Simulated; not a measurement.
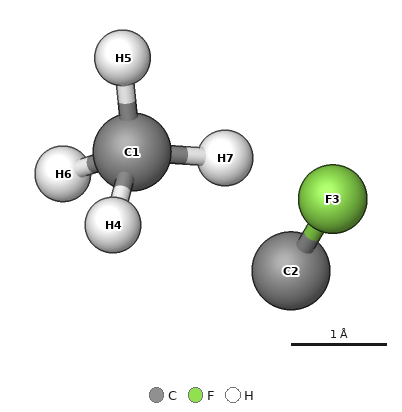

*The structure (ball-and-stick view, seen at a tilt; atoms are numbered from 1 in the order of the input).*

## C₂H₄F (charge +1): single-point calculation

System: C₂H₄F, charge +1.
Method: RKS B3LYP-D4/def2-TZVPP.

The geometry comes from this level: PBE0-D4/def2-TZVP.

### Input file
```yaml
crystal:
  periodic: [false, false, false]
  atoms:
    - {symbol: C, position_ang: [-0.576912, 0.472730, -0.563884]}
    - {symbol: C, position_ang: [0.891045, -0.912077, 0.430279]}
    - {symbol: F, position_ang: [1.910467, -0.375947, 0.137825]}
    - {symbol: H, position_ang: [-0.355356, 0.566180, 0.522722]}
    - {symbol: H, position_ang: [-0.130374, 1.315904, -1.091187]}
    - {symbol: H, position_ang: [-1.670002, 0.432344, -0.601013]}
    - {symbol: H, position_ang: [-0.263207, -0.472617, -1.060315]}
basis:
  gaussian: {orbitals: def2-TZVPP}
total_charge: 1
hamiltonian: {xc: {name: B3LYP}, dispersion: d4}
```

Machine: 2 threads of Arm Neoverse V1, 23 GiB of memory available, shared host.

Launched with:
```bash
dft run in.yaml --threads 2 --pin off --events-out ev --progress --plain --max-ram 4352MiB
```

### Output
```
Functional definition: B3LYP
  name "B3LYP"
  cite "Stephens, Devlin, Chabalowski & Frisch, J. Phys. Chem. 98, 11623 (1994) doi:10.1021/j100096a001"
  cite "Becke, Phys. Rev. A 38, 3098 (1988) doi:10.1103/PhysRevA.38.3098"
  cite "Lee, Yang & Parr, Phys. Rev. B 37, 785 (1988) doi:10.1103/PhysRevB.37.785"
  cite "Vosko, Wilk & Nusair, Can. J. Phys. 58, 1200 (1980) doi:10.1139/p80-159"
  parameter a0 = 0.2
  parameter ax = 0.72
  parameter ac = 0.81
  exchange = (1 - a0 - ax)*slater_x + ax*b88_x + a0*exact_x
  correlation = (1 - ac)*vwn_rpa_c + ac*lyp_c
752 factors; their error is unknown
mean field evaluation 1: about -4832.5871 eV, gradient 8.3e1 eV
mean field evaluation 2: about -4802.7148 eV, gradient 1.3e2 eV
mean field evaluation 4: about -4845.1271 eV, gradient 5.0e0 eV
mean field evaluation 8: about -4845.1853 eV, gradient 1.3e-1 eV
mean field evaluation 16: about -4845.1873 eV, gradient 1.6e-5 eV
mean field -4845.18733074 eV, -178.0573502187 hartree, gradient 1.6e-5 eV, S^2 0.000000; 0 other end points of the search recorded, 0 dependent functions left out
reference -4845.18753486 eV, -178.0573577200 hartree; 12, 12 occupied and 137, 137 virtual orbitals, 752 factors
Total energy: -4845.27342568 eV, -178.0605141493 hartree
```

### Summary

- outcome: converged
- total energy: −4845.2734 eV
- mean-field energy: −4845.1875 eV
- dispersion energy: −0.0859 eV
- SCF solution under orbital rotations: stable
- wall time: 1.2 s (CPU time 2.4 s)
- peak memory: 0.2 GiB
